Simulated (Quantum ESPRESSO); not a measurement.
# The band structure of KF

KF, cubic, space group Pm3̄m (No. 221); a = 3.259 Å. The plot shows bands computed with LDA in Quantum ESPRESSO (a plane-wave cutoff of 980 eV). Dots are the computed points. Zero is the top of the valence band.

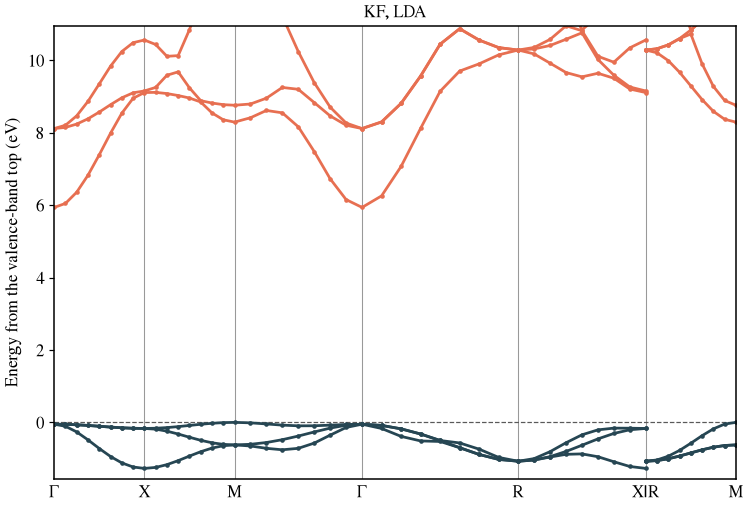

Along this path the valence-band top lies at M and the conduction-band bottom at Γ. That makes an indirect gap of 5.94 eV. Vertical transitions start at 5.99 eV, at Γ. The top valence bands (3 of them) reach down to −1.3 eV. Gaps from LDA tend to fall short of measured ones, often by a third or more. KF normally takes another structure (Fm3̄m).

| point | highest filled (eV) | lowest empty (eV) | difference (eV) |
| --- | --- | --- | --- |
| Γ | −0.05 | 5.94 | 5.99 |
| X | −0.17 | 9.11 | 9.28 |
| M | 0.00 | 8.29 | 8.29 |
| R | −1.07 | 10.28 | 11.36 |

Measured cost of this study's runs, whether or not they are used above (Quantum ESPRESSO's pw.x, LDA, KF, 2 atoms, cutoff 72 Ry), all on 4 MPI ranks of Arm Neoverse V1, shared host:

| run | k-mesh | wall time |
| --- | --- | --- |
| SCF | 6×6×6 | 3.3 s |
| bands at fixed density | – | 2.9 s |

Each time is that of one step. Some steps read the files of earlier runs, which need not all be listed here.

[This study's Quantum ESPRESSO runs used version 7.5.]
